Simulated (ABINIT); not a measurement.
Two runs on RbHO (P2_1/m).

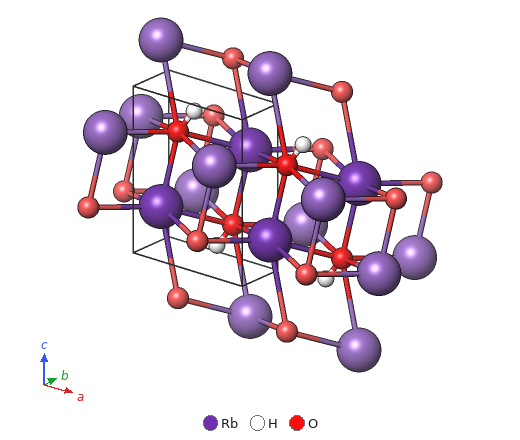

The structure (rubidium purple, hydrogen white, oxygen red). 2×1×1 cells are drawn. Some periodic images of atoms are drawn too.

```
Rb H O
1.0
     4.17236    0.00000    0.00000
     0.00000    4.15620    0.00000
    -1.45568    0.00000    5.77173
Rb H O
2 2 2
Direct
  0.17334 0.25000 0.28828
  0.82666 0.75000 0.71172
  0.47785 0.25000 0.92235
  0.52215 0.75000 0.07765
  0.32904 0.25000 0.76989
  0.67096 0.75000 0.23011
```

The cell and positions are those that the Materials Project relaxed with its own functionals (PBE, PBE+U or r2SCAN), kept fixed.

The first (ABINIT, G0W0 on LDA, norm-conserving files, 2×2×2 mesh, 82 bands, screening to 106.1 eV, Godby-Needs plasmon pole) moved the gap on the mesh from 3.00 eV to 5.49 eV.

Question: What gap does the second give (ABINIT, evGW0 on LDA, norm-conserving files, 2×2×2 mesh, 82 bands, screening to 106.1 eV, Godby-Needs plasmon pole, carried to self-consistency)?

5.85 eV, that is +0.36 eV from the first. Updating the levels in G widens the gap a little.

The 2×2×2 mesh is coarse for this cell, which bears on the long-range parts of exchange and screening.

The many-body steps are scalar-relativistic: spin-orbit coupling is not in them.

Wall times in the study that this comes from, which may hold more runs than are used here (ABINIT, LDA, RbHO, 6 atoms, cutoff 36 Ha), all on 4 MPI ranks of Arm Neoverse V1, shared host:

| run | k-mesh | bands | screening cutoff | frequencies | runs | wall time |
| --- | --- | --- | --- | --- | --- | --- |
| SCF | 6×6×4 | – | – | – | 1 | 1.8 min |
| states at fixed density | 2×2×2 | 90 | – | – | 1 | 41 s |
| screening | 2×2×2 | 82 | 3.9 Ha | plasmon pole | 1 | 22 s |
| G0W0 self-energy | 2×2×2 | 82 | 3.9 Ha | plasmon pole | 1 | 7.9 s |
| evGW0 self-energy, one cycle | 2×2×2 | 82 | 3.9 Ha | plasmon pole | 3 | 88 s each |

Each time is that of one step. Some steps read the files of earlier runs, which need not all be listed here.

[Paths, hosts, dates, memory and timing lines, banners, echoed tables and standing remarks are left out of the program output.]

[Logs are printed without paths, hosts, clocks, repeated set-up lines and the standing remarks that a program may print on its own settings, such as how far it seeks lower states.]

[Runs of the session that timed out or met a known fault of the program may be left out.]

[Hosts, paths, dates, database ids (printed as entryN), source tags and the programs' standing remarks are cut or masked in the printed files.]

[G0W0 gaps are taken among the corrected bands and points alone; a level outside them can change the order at an edge.]

[Where the unnamed code stands beside ABINIT at settings called matched, ABINIT's density can come from a denser mesh and the files from another edition; pairs whose starting gaps differed by over 0.03 eV were left out, so agreement reads better than it is.]
